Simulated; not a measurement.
# HfO₂: electron bands

HfO₂ (space group Fm3̄m, No. 225); a = 5.044 Å. The bands below were taken from an r²SCAN calculation by the program (a plane-wave cutoff of 600 eV and 6 × 6 × 6 k-points). Dots are the computed points. Zero is the top of the valence band.

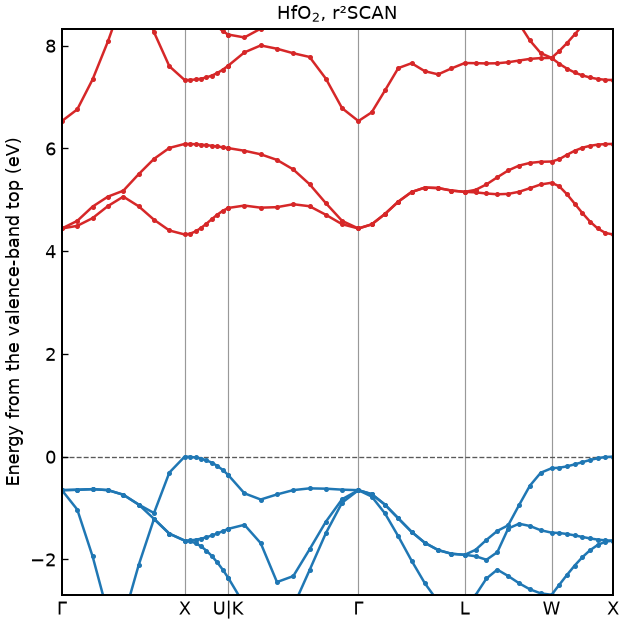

Both band edges lie at X on this path. The smallest gap on the path, 4.32 eV, is a vertical one to within 0.01 eV. Spin–orbit coupling is left out; with Hf in the crystal it would split and shift some of these bands, gaps included. Pure HfO₂ takes this form only at high temperature.

| point | highest filled (eV) | lowest empty (eV) | difference (eV) |
| --- | --- | --- | --- |
| Γ | −0.65 | 4.44 | 5.09 |
| X | 0.00 | 4.32 | 4.32 |
| U | −0.36 | 4.84 | 5.20 |
| K | −0.36 | 4.84 | 5.20 |
| L | −1.91 | 5.15 | 7.07 |
| W | −0.23 | 5.33 | 5.56 |

Run time: 3.9 s on 4 threads of Arm Neoverse V2, shared host (SCF, dense-mesh levels and bands, from a saved state, r2SCAN, HfO2, 3 atoms, k-mesh 6×6×6, cutoff 600 eV, dense mesh 18×18×18). The earlier runs whose files it reads are not counted.
